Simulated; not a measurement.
# Magnons of MnPt

MnPt, tetragonal, space group P4/mmm (No. 123), a = 2.830 Å and c = 3.660 Å. Magnons computed with PBEsol, from exchange couplings between the atomic moments.

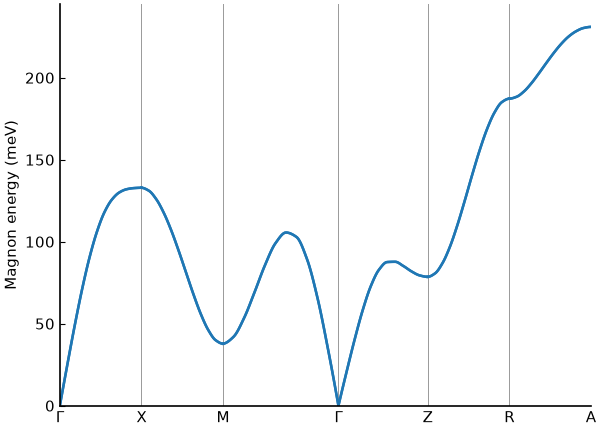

The order computed is antiferromagnetic, with moments of 3.67 μB on Mn. Of the magnetic orders that were compared for this material it has the lowest energy; the real crystal may still order differently. Two branches, one for each magnetic atom of the cell and coinciding, reach up to 231.0 meV, at A. From Γ towards X the energy starts out roughly in proportion to the wavevector, as it should in an antiferromagnet. The path runs in the Brillouin zone of the magnetic cell, which is smaller than that of the crystal. The calculation is adiabatic: no gap from magnetic anisotropy, and no damping, which in a metal can wash out the upper branches.

Cost of the run (SCF, exchange couplings and bands, from a saved state, PBEsol, spin-polarised, MnPt, 4 atoms, k-mesh 7×14×12, cutoff 420 eV): 12 min of wall time on 4 threads of Arm Neoverse V2, shared host. The earlier runs whose files it reads are not counted.
